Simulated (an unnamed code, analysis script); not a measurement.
# Does CrB₂ want to be a ferromagnet?

CrB₂, hexagonal, space group P6/mmm (No. 191), with a = 2.970 Å and c = 3.070 Å. The total spin moment was held at a series of values (the cell holds 3 atoms), computed with PBEsol in the unnamed code (a plane-wave cutoff of 420 eV and 15 × 15 × 13 k-points). The second plot shows the slope dE/dM, which is the magnetic field needed to hold each moment (1 meV/μB is 17.3 T). Energies count from the state without a moment.

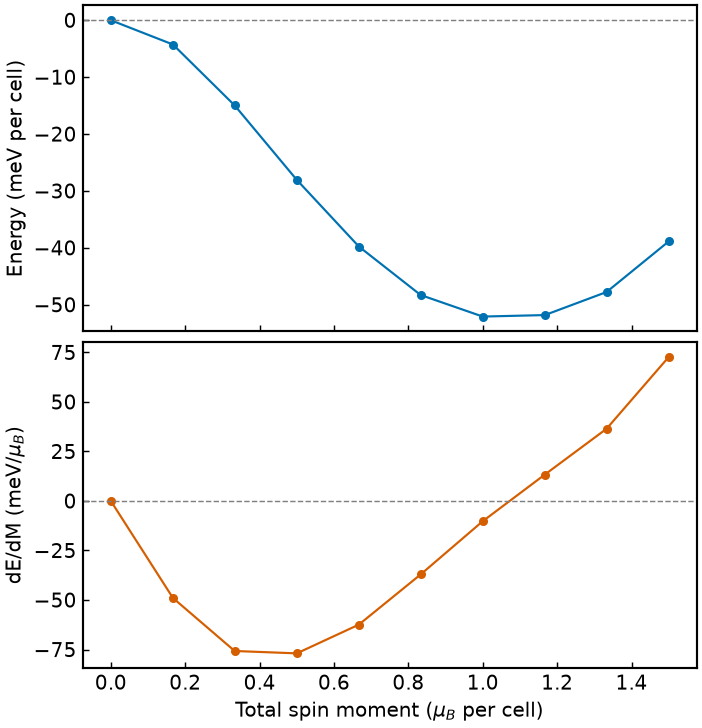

The curve falls from the start: without spin the crystal is unstable towards a moment, as by Stoner's criterion. A run with a free moment settles at 1.07 μB per cell, where the slope vanishes. The lowest point of the curve is 52.1 meV below the state without spin. Holding 1.50 μB would take about 1300 T. Antiferromagnetic orders need runs of their own, so this doesn't tell whether one of them lies lower.

Wall times in the study that this comes from, which may hold more runs than are used here (unnamed code, CrB2, 3 atoms, k-mesh 15×15×13, cutoff 420 eV), on shared hosts:

| run | level | hardware | runs | wall time |
| --- | --- | --- | --- | --- |
| SCF, from a saved state | PBEsol, spin-polarised | 2 threads of Intel Xeon at 2.50GHz (Skylake/Cascade Lake) | 1 | 20 s |
| SCF | PBEsol | 1 thread of Intel Xeon at 2.50GHz (Skylake/Cascade Lake) | 2 | 12 to 15 s each |
| SCF | PBEsol, spin-polarised | 1 thread of Intel Xeon at 2.50GHz (Skylake/Cascade Lake) | 13 | 21 to 42 s each |

Each time is that of one step. Some steps read the files of earlier runs, which need not all be listed here.
